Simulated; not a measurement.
# P2F (quartet): one geometry, many settings at a displaced geometry (v2)

What do other methods and options give for P2F (quartet) at this geometry, and how long do they take?

Program: an electronic-structure code, Gaussian basis. Level of theory: the settings change from run to run. These are calculated values, not measurements.

33 further runs of the same task are left out: 11 for a known fault of the program, 10 that didn't finish, 12 set aside as unsound or not needed.

## 1. The geometry

The geometry is a PBE0/def2-TZVP stationary point (not a proven minimum) with its atoms shifted at random (size 0.100 Å).

3 atoms, charge 0, spin multiplicity 4.

Atoms are counted from 1 here; the program's logs count them from 0.

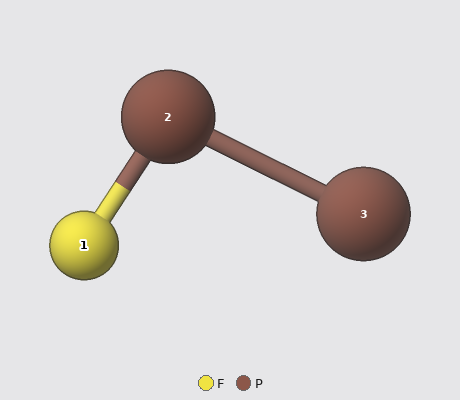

The geometry (fluorine yellow, phosphorus brown); atoms are numbered from 1 in the order of the file.

Geometry (Å):

```
F     0.09686   -0.76521    1.40112
P    -0.06802    0.65200    0.64019
P     0.00860   -0.18264   -1.49960
```

## 2. CASSCF(3,4)/cc-pVDZ

Input file in.yaml:

```yaml
crystal:
  periodic: [false, false, false]
  atoms:
    - {symbol: F, position_ang: [0.096859, -0.765206, 1.401116]}
    - {symbol: P, position_ang: [-0.068015, 0.652000, 0.640191]}
    - {symbol: P, position_ang: [0.008605, -0.182644, -1.499595]}
basis:
  gaussian: {orbitals: cc-pVDZ}
magnetization: {spin_polarized: false, initial_magnetization: 3}
correlation: {active_space: {window: {electrons: 3, orbitals: 4}}}
```

Run with:

```sh
$ dft run in.yaml --threads 1 --pin off --events-out ev --progress --plain --max-ram 2393MiB
```

The log of the run:

```text
Functional definition: HF
  name "HF"
  cite "Fock, Z. Phys. 61, 126 (1930) doi:10.1007/BF01340294"
  parent pbe
  exchange = exact_x
  correlation = 0
516 factors; integrals over basis functions are off by at most 1.1e-3 eV
mean field evaluation 1: about -21247.2227 eV, gradient 2.2e1 eV
mean field evaluation 2: about -21247.2606 eV, gradient 2.2e1 eV
mean field evaluation 4: about -21248.5460 eV, gradient 2.1e0 eV
mean field evaluation 8: about -21248.5721 eV, gradient 1.2e-1 eV
mean field evaluation 16: about -21248.4448 eV, gradient 1.7e0 eV
mean field -21248.57224483 eV, -780.8706271979 hartree, gradient 5.1e-6 eV, S^2 3.750000; 2 other end points of the search recorded, 0 dependent functions left out
reference -21248.57224483 eV, -780.8706271979 hartree; 21, 18 occupied and 29, 32 virtual orbitals, 516 factors
state -21248.57224483 eV, -780.8706271979 hartree
Total energy: -21248.57224483 eV, -780.8706271979 hartree
```

It took 4.6 s on 1 thread of Intel Xeon at 2.50GHz, shared host.

From the report: 4 determinants; active occupations 1.00, 1.00, 1.00, 0.00. With so small a space the active step adds no correlation: the energy is the mean field's.

## 3. HF/def2-SVP

in.yaml: that of step 2 with these lines changed.

```diff
@@ -7,4 +7,5 @@
 basis:
-  gaussian: {orbitals: cc-pVDZ}
+  gaussian: {orbitals: def2-SVP}
 magnetization: {spin_polarized: false, initial_magnetization: 3}
-correlation: {active_space: {window: {electrons: 3, orbitals: 4}}}
+hamiltonian: {xc: hf}
+output: {orbitals: {seedname: orbitals}}
```

Same command.

The log of the run:

```text
Functional definition: HF
  name "HF"
  cite "Fock, Z. Phys. 61, 126 (1930) doi:10.1007/BF01340294"
  parent pbe
  exchange = exact_x
  correlation = 0
448 factors; integrals over basis functions are off by at most 8.6e-4 eV
mean field evaluation 1: about -21238.9506 eV, gradient 2.2e1 eV
mean field evaluation 2: about -21238.9767 eV, gradient 2.2e1 eV
mean field evaluation 4: about -21240.2499 eV, gradient 2.1e0 eV
mean field evaluation 8: about -21240.2704 eV, gradient 1.1e-1 eV
mean field evaluation 16: about -21192.7812 eV, gradient 6.7e1 eV
mean field evaluation 32: about -21239.4637 eV, gradient 2.6e0 eV
mean field evaluation 64: about -21240.2476 eV, gradient 1.0e0 eV
mean field -21240.27058138 eV, -780.5655466932 hartree, gradient 2.3e-5 eV, S^2 3.750000; 2 other end points of the search recorded, 0 dependent functions left out
reference -21240.27058138 eV, -780.5655466932 hartree; 21, 18 occupied and 29, 32 virtual orbitals, 448 factors
Total energy: -21240.27058138 eV, -780.5655466932 hartree
```

It took 5.5 s on 1 thread of Intel Xeon at 2.50GHz, shared host.

## 4. MP2 on UHF/cc-pVDZ

Input file in.yaml:

```yaml
crystal:
  periodic: [false, false, false]
  atoms:
    - {symbol: F, position_ang: [0.096859, -0.765206, 1.401116]}
    - {symbol: P, position_ang: [-0.068015, 0.652000, 0.640191]}
    - {symbol: P, position_ang: [0.008605, -0.182644, -1.499595]}
basis:
  gaussian: {orbitals: cc-pVDZ}
magnetization: {spin_polarized: true, initial_magnetization: 3}
correlation: {method: mp2, electrons: all}
accuracy: high
```

The command is unchanged.

The log of the run:

```text
Functional definition: HF
  name "HF"
  cite "Fock, Z. Phys. 61, 126 (1930) doi:10.1007/BF01340294"
  parent pbe
  exchange = exact_x
  correlation = 0
1006 factors; integrals over basis functions are off by at most 3.4e-9 eV
mean field evaluation 1: about -21247.2821 eV, gradient 1.5e1 eV
mean field evaluation 2: about -21247.3334 eV, gradient 1.5e1 eV
mean field evaluation 4: about -21248.7568 eV, gradient 2.7e0 eV
mean field evaluation 8: about -21248.8633 eV, gradient 1.4e-1 eV
mean field evaluation 16: about -21248.8641 eV, gradient 1.5e-6 eV
mean field -21248.86408277 eV, -780.8813520444 hartree, gradient 4.9e-8 eV, S^2 3.790136; 0 other end points of the search recorded, 0 dependent functions left out
reference -21248.86408277 eV, -780.8813520444 hartree; 21, 18 occupied and 29, 32 virtual orbitals, 1006 factors
second order -9.85765968 eV of doubles, -0.00000000 eV of singles
Total energy: -21258.72174245 eV, -781.2436143559 hartree
```

It took 4.5 s on 1 thread of Intel Xeon at 2.50GHz, shared host.

From the report: ⟨S²⟩ of the determinant 3.790 (pure quartet: 3.75).

## 5. CASSCF(7,5)/def2-SVP

Input file in.yaml:

```yaml
crystal:
  periodic: [false, false, false]
  atoms:
    - {symbol: F, position_ang: [0.096859, -0.765206, 1.401116]}
    - {symbol: P, position_ang: [-0.068015, 0.652000, 0.640191]}
    - {symbol: P, position_ang: [0.008605, -0.182644, -1.499595]}
basis:
  gaussian: {orbitals: def2-SVP}
magnetization: {spin_polarized: false, initial_magnetization: 3}
correlation: {active_space: {window: {electrons: 7, orbitals: 5}, states: [{multiplicity: 4, weights: [1, 1, 0.5, 1]}]}}
output: {forces: true}
```

Launched as before.

The log of the run, shortened:

```text
Functional definition: HF
  name "HF"
  cite "Fock, Z. Phys. 61, 126 (1930) doi:10.1007/BF01340294"
  parent pbe
[...]
786 factors; integrals over basis functions are off by at most 1.5e-7 eV
[...]
mean field -21240.27070262 eV, -780.5655511489 hartree, gradient 3.1e-6 eV, S^2 3.750000; 2 other end points of the search recorded, 0 dependent functions left out
reference -21240.27070262 eV, -780.5655511489 hartree; 21, 18 occupied and 29, 32 virtual orbitals, 786 factors
state -21240.24056000 eV, -780.5644434277 hartree
state -21238.61550888 eV, -780.5047239005 hartree
state -21237.56387054 eV, -780.4660769047 hartree
state -21236.09567287 eV, -780.4121216355 hartree
[...]
Total energy: -21238.20962200 eV, -780.4898078332 hartree
Atom 0 at     0.096859    -0.765206     1.401116 Å, force    -0.056860     0.509302     0.028669 eV/Å
Atom 1 at    -0.068015     0.652000     0.640191 Å, force     0.076991    -0.684368     0.035512 eV/Å
Atom 2 at     0.008605    -0.182644    -1.499595 Å, force    -0.020131     0.175065    -0.064182 eV/Å
Dipole moment:    -0.034041     0.297653    -0.085595 e Å
```

Run time: 7.5 s. Hardware: 1 thread of Intel Xeon at 2.50GHz, shared host.

From the report: 10 determinants; active occupations (of the averaged states) 1.94, 1.35, 1.33, 1.25, 1.14.

## 6. HF/cc-pVDZ

Input file in.yaml:

```yaml
crystal:
  periodic: [false, false, false]
  atoms:
    - {symbol: F, position_ang: [0.096859, -0.765206, 1.401116]}
    - {symbol: P, position_ang: [-0.068015, 0.652000, 0.640191]}
    - {symbol: P, position_ang: [0.008605, -0.182644, -1.499595]}
basis:
  gaussian: {orbitals: cc-pVDZ}
magnetization: {spin_polarized: true, initial_magnetization: 3}
hamiltonian: {xc: hf}
output: {forces: true, orbitals: {seedname: orbitals}}
```

Same command.

The log of the run, shortened:

```text
Functional definition: HF
  name "HF"
  cite "Fock, Z. Phys. 61, 126 (1930) doi:10.1007/BF01340294"
  parent pbe
[...]
516 factors; integrals over basis functions are off by at most 1.1e-3 eV
[...]
mean field -21248.86391261 eV, -780.8813457912 hartree, gradient 5.6e-5 eV, S^2 3.790135; 2 other end points of the search recorded, 0 dependent functions left out
[...]
reference -21248.86391261 eV, -780.8813457912 hartree; 21, 18 occupied and 29, 32 virtual orbitals, 516 factors
Total energy: -21248.86391261 eV, -780.8813457912 hartree
Atom 0 at     0.096859    -0.765206     1.401116 Å, force     0.062887    -0.537129     0.338750 eV/Å
Atom 1 at    -0.068015     0.652000     0.640191 Å, force    -0.058827     0.500279    -0.347720 eV/Å
Atom 2 at     0.008605    -0.182644    -1.499595 Å, force    -0.004059     0.036850     0.008970 eV/Å
Dipole moment:    -0.029343     0.250703    -0.157007 e Å
```

It took 6 s on 1 thread of Intel Xeon at 2.50GHz, shared host.

From the report: ⟨S²⟩ of the determinant 3.790 (pure quartet: 3.75).

## 7. CCSD(T) on UHF/6-31G

in.yaml: that of step 6 with these lines changed.

```diff
@@ -7,5 +7,6 @@
 basis:
-  gaussian: {orbitals: cc-pVDZ}
+  gaussian: {orbitals: 6-31G}
 magnetization: {spin_polarized: true, initial_magnetization: 3}
-hamiltonian: {xc: hf}
-output: {forces: true, orbitals: {seedname: orbitals}}
+correlation: {method: ccsd_t, electrons: valence}
+accuracy: high
+output: {forces: true}
```

The command is unchanged.

The log of the run, shortened:

```text
Functional definition: HF
  name "HF"
  cite "Fock, Z. Phys. 61, 126 (1930) doi:10.1007/BF01340294"
  parent pbe
[...]
698 factors; integrals over basis functions are off by at most 3.4e-9 eV
[...]
mean field -21245.33710979 eV, -780.7517381782 hartree, gradient 3.1e-8 eV, S^2 3.765686; 4 other end points of the search recorded, 0 dependent functions left out
determinant -21245.33710979 eV, -780.7517381782 hartree, with singles and doubles -21250.85804645 eV, -780.9546288580 hartree
determinant -21243.90822640 eV, -780.6992276818 hartree, with singles and doubles -21249.71290848 eV, -780.9125458141 hartree
determinant -21243.22712689 eV, -780.6741977366 hartree, with singles and doubles -21248.83561028 eV, -780.8803056998 hartree
11 core orbitals not correlated: weight in the atoms' cores, before any rotation towards them, 1.000 or more for the frozen orbitals, at most 0.000 for the correlated occupied ones
reference -21245.33710979 eV, -780.7517381782 hartree; 10, 7 occupied and 14, 17 virtual orbitals, 698 factors
second order -5.10115518 eV of doubles, -0.00000000 eV of singles
cycle   1  -5.52242076 eV  change   -1.5e-3 eV  update   2.5e-3
[...]
cycle  26  -5.52491381 eV  change   2.2e-11 eV  update   1.4e-9
perturbative correction -0.09908118 eV, -0.0036411662 hartree
[...]
Total energy: -21250.96110478 eV, -780.9584161819 hartree
Atom 0 at     0.096859    -0.765206     1.401116 Å, force     0.443661    -3.809473     2.105702 eV/Å
Atom 1 at    -0.068015     0.652000     0.640191 Å, force    -0.505350     4.490298    -0.257837 eV/Å
Atom 2 at     0.008605    -0.182644    -1.499595 Å, force     0.061689    -0.680825    -1.847866 eV/Å
Dipole moment:    -0.030915     0.265339    -0.148250 e Å
```

It took 18 s on 1 thread of Intel Xeon at 2.50GHz, shared host.

From the report: ⟨S²⟩ of the determinant 3.766 (pure quartet: 3.75); correlation -5.6240 eV; T1 0.017; largest double amplitude 0.11.

## 8. CCSD(T) on ROHF/STO-3G

Input file in.yaml:

```yaml
crystal:
  periodic: [false, false, false]
  atoms:
    - {symbol: F, position_ang: [0.096859, -0.765206, 1.401116]}
    - {symbol: P, position_ang: [-0.068015, 0.652000, 0.640191]}
    - {symbol: P, position_ang: [0.008605, -0.182644, -1.499595]}
basis:
  gaussian: {orbitals: STO-3G}
magnetization: {spin_polarized: false, initial_magnetization: 3}
correlation: {method: ccsd_t, electrons: outside_noble_gas}
```

Same command.

The log of the run, shortened:

```text
Functional definition: HF
  name "HF"
  cite "Fock, Z. Phys. 61, 126 (1930) doi:10.1007/BF01340294"
  parent pbe
[...]
262 factors; integrals over basis functions are off by at most 1.6e-5 eV
[...]
mean field -21001.61640317 eV, -771.7951674097 hartree, gradient 9.2e-7 eV, S^2 3.750000; 2 other end points of the search recorded, 0 dependent functions left out
determinant -21001.61640317 eV, -771.7951674097 hartree, with singles and doubles -21003.52575697 eV, -771.8653348675 hartree
determinant -20999.42018405 eV, -771.7144578455 hartree, with singles and doubles -21001.52705810 eV, -771.7918840388 hartree
determinant -20998.28178045 eV, -771.6726222849 hartree, with singles and doubles -21000.20107450 eV, -771.7431550403 hartree
11 core orbitals not correlated: weight in the atoms' cores, before any rotation towards them, 1.000 or more for the frozen orbitals, at most 0.000 for the correlated occupied ones
reference -21001.61640317 eV, -771.7951674097 hartree; 10, 7 occupied and 2, 5 virtual orbitals, 262 factors
second order -1.29648399 eV of doubles, -0.03366071 eV of singles
cycle   1  -1.91071013 eV  change   -1.4e-3 eV  update   2.4e-3
[...]
cycle   8  -1.91480397 eV  change    2.5e-6 eV  update   1.5e-5
perturbative correction -0.06532671 eV, -0.0024007124 hartree
Total energy: -21003.59653386 eV, -771.8679358701 hartree
```

Wall time 2.5 s (1 thread of Intel Xeon at 2.50GHz, shared host).

From the report: correlation -1.9801 eV; T1 0.020; largest double amplitude 0.14.

## 9. CCSD(T) on ROHF/cc-pVDZ

in.yaml: that of step 8 with these lines changed.

```diff
@@ -7,4 +7,5 @@
 basis:
-  gaussian: {orbitals: STO-3G}
+  gaussian: {orbitals: cc-pVDZ, point_charges: [{charge: 0.50, position_ang: [4.098, 0.859, -0.126]}]}
 magnetization: {spin_polarized: false, initial_magnetization: 3}
 correlation: {method: ccsd_t, electrons: outside_noble_gas}
+scf: {lower_state_search: off}
```

Launched as before.

The log of the run, shortened:

```text
Functional definition: HF
  name "HF"
  cite "Fock, Z. Phys. 61, 126 (1930) doi:10.1007/BF01340294"
  parent pbe
[...]
516 factors; integrals over basis functions are off by at most 1.1e-3 eV
[...]
mean field -21248.53706339 eV, -780.8693343040 hartree, gradient 9.9e-6 eV, S^2 3.750000; 0 other end points of the search recorded, 0 dependent functions left out
11 core orbitals not correlated: weight in the atoms' cores, before any rotation towards them, 1.000 or more for the frozen orbitals, at most 0.000 for the correlated occupied ones
reference -21248.53706339 eV, -780.8693343040 hartree; 10, 7 occupied and 29, 32 virtual orbitals, 516 factors
second order -9.64273721 eV of doubles, -0.15690151 eV of singles
cycle   1  -10.27491554 eV  change   -4.7e-1 eV  update   9.2e-2
[...]
cycle  14  -10.67650782 eV  change    8.5e-6 eV  update   1.9e-5
perturbative correction -0.26977409 eV, -0.0099140149 hartree
Total energy: -21259.48334531 eV, -781.2716027446 hartree
Checks for a lower state left out: stability, starts, cluster_reference, orbital_swaps, neighbouring_geometries, increment
```

It took 6 s on 1 thread of Intel Xeon at 2.50GHz, shared host.

From the report: correlation -10.9463 eV; T1 0.022; largest double amplitude 0.06.

## 10. HF/def2-SVP

Input file in.yaml:

```yaml
crystal:
  periodic: [false, false, false]
  atoms:
    - {symbol: F, position_ang: [0.096859, -0.765206, 1.401116]}
    - {symbol: P, position_ang: [-0.068015, 0.652000, 0.640191]}
    - {symbol: P, position_ang: [0.008605, -0.182644, -1.499595]}
basis:
  gaussian: {orbitals: def2-SVP}
magnetization: {spin_polarized: false, initial_magnetization: 3}
hamiltonian: {xc: hf}
accuracy: high
output: {orbitals: {seedname: orbitals}}
```

The command is unchanged.

The log of the run:

```text
Functional definition: HF
  name "HF"
  cite "Fock, Z. Phys. 61, 126 (1930) doi:10.1007/BF01340294"
  parent pbe
  exchange = exact_x
  correlation = 0
889 factors; integrals over basis functions are off by at most 3.5e-9 eV
mean field evaluation 1: about -21238.8781 eV, gradient 2.2e1 eV
mean field evaluation 2: about -21238.9645 eV, gradient 2.2e1 eV
mean field evaluation 4: about -21240.2469 eV, gradient 2.1e0 eV
mean field evaluation 8: about -21240.2706 eV, gradient 1.2e-1 eV
mean field evaluation 16: about -21240.2707 eV, gradient 1.4e-7 eV
mean field evaluation 32: about -21238.6588 eV, gradient 4.2e0 eV
mean field evaluation 64: about -21237.0109 eV, gradient 3.5e0 eV
mean field -21240.27070275 eV, -780.5655511534 hartree, gradient 2.2e-8 eV, S^2 3.750000; 2 other end points of the search recorded, 0 dependent functions left out
reference -21240.27070275 eV, -780.5655511534 hartree; 21, 18 occupied and 29, 32 virtual orbitals, 889 factors
Total energy: -21240.27070275 eV, -780.5655511534 hartree
```

Wall time 7 s (1 thread of Intel Xeon at 2.50GHz, shared host).

## 11. The runs in one table

Where basis and cores are those of an earlier UCCSDT(Q)/cc-pVDZ run (-21259.5714 eV), and the state is the same kind, the miss against it is given.

```tsv
level	correlated	functions	energy (eV)	from UCCSDT(Q) (meV)	time
CASSCF(3,4)/cc-pVDZ		50	-21248.5722	10999.1	4.6 s
HF/def2-SVP		50	-21240.2706		5.5 s
MP2 on UHF/cc-pVDZ	all	50	-21258.7217		4.5 s
CASSCF(7,5)/def2-SVP (mean of several states)		50	-21238.2096		7.5 s
HF/cc-pVDZ		50	-21248.8639	10707.5	6 s
CCSD(T) on UHF/6-31G	valence	35	-21250.9611		18 s
CCSD(T) on ROHF/STO-3G	outside noble gas	23	-21003.5965		2.5 s
CCSD(T) on ROHF/cc-pVDZ (beside a point charge)	outside noble gas	50	-21259.4833		6 s
HF/def2-SVP		50	-21240.2707		7 s
```

## 12. Outcome

| quantity | value |
| --- | --- |
| runs | 9 |
| quickest | CCSD(T) on ROHF/STO-3G, 2.5 s |
| slowest | CCSD(T) on UHF/6-31G, 18 s |

In words: Total energies in different bases, with other cores or another treatment of relativity can't be set against each other. CCSD(T) on UHF/6-31G took 7 times as long as CCSD(T) on ROHF/STO-3G; the jobs differ in more than the method. Hartree-Fock, CASSCF and CASCI lack dynamic correlation by design.
